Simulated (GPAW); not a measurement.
# SnS2 (P-3m1): ε∞ against the local-field cutoff

The size of the dielectric matrix of SnS2 (P-3m1) is raised step by step, on the same bands. x, y and z are the Cartesian axes of the input cell.

Cell: a, b, c = 3.639, 3.639, 5.868 Å (primitive vectors), 3 atoms.

Method: GPAW 26.7.0, PBE, RPA, k-mesh 11×11×6, Lorentzian half width 0.15 eV.

Launch of the response step: `OMP_NUM_THREADS=1 python df.py`. The series took 7.2 min in all, its band step included, on 1 thread of Arm Neoverse V2, with other jobs on the host.

| cutoff (eV) | time of the step (s) | ε∞ along x |
| --- | --- | --- |
| 10 | 21 | 8.9505 |
| 20 | 22 | 8.0663 |
| 40 | 22 | 8.0325 |
| 60 | 23 | 7.9442 |
| 100 | 28 | 7.8369 |
| 150 | 47 | ? |

The number of plane waves grows as cutoff^(3/2); a common extrapolation takes the result as linear in its inverse.

Working, on the rows shown:

| x = cutoff^(−3/2) (eV^−3/2) | y = ε∞ |
| --- | --- |
| 0.0316228 | 8.9505 |
| 0.0111803 | 8.0663 |
| 0.00395285 | 8.0325 |
| 0.00215166 | 7.9442 |
| 0.001 | 7.8369 |

Means: x̄ = 0.0099815, ȳ = 8.1661. Σ(x − x̄)(y − ȳ) = 0.02236, Σ(x − x̄)² = 0.0006481. Slope = 0.02236 / 0.0006481 = 34.49; intercept = ȳ − slope · x̄ = 7.8218. The line misses the rows shown by at most 0.14.

Q: What does the fit predict for the withheld row, and how well does it do?

A: At x = 0.00054433 the line gives y = 7.8406. The run gave 7.8165, so the extrapolation is off by 0.024, 2 % of the range in the table. The law describes these rows poorly: it misses even the rows shown by over a tenth of the range.

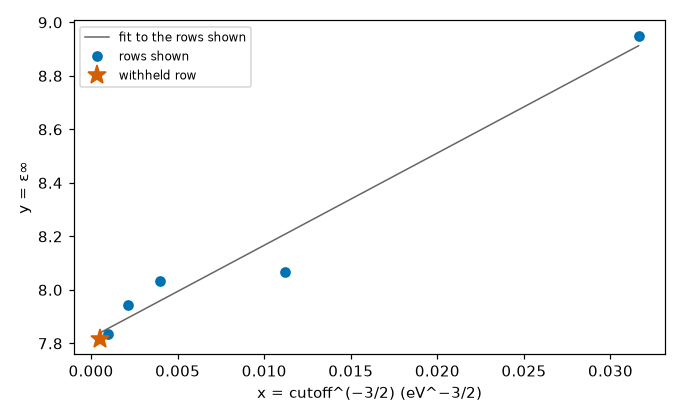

Refitted with all rows, the slope is 34.76 and the intercept 7.8156. The line reaches 7.816 at infinite cutoff, 0.0 % from the last run, while the last two runs differ by 0.26 %. ε∞ moves in steps as shells of reciprocal vectors enter, so the limit is good only to about the larger of these. The cell comes from an older database entry, whose edges can be off by a per cent or so. Excitons are left out; PBE gaps are as a rule too small. The values come from a sum over the points of one k-mesh and carry its error, which grows as the direct gap shrinks. Spin-orbit coupling is left out.
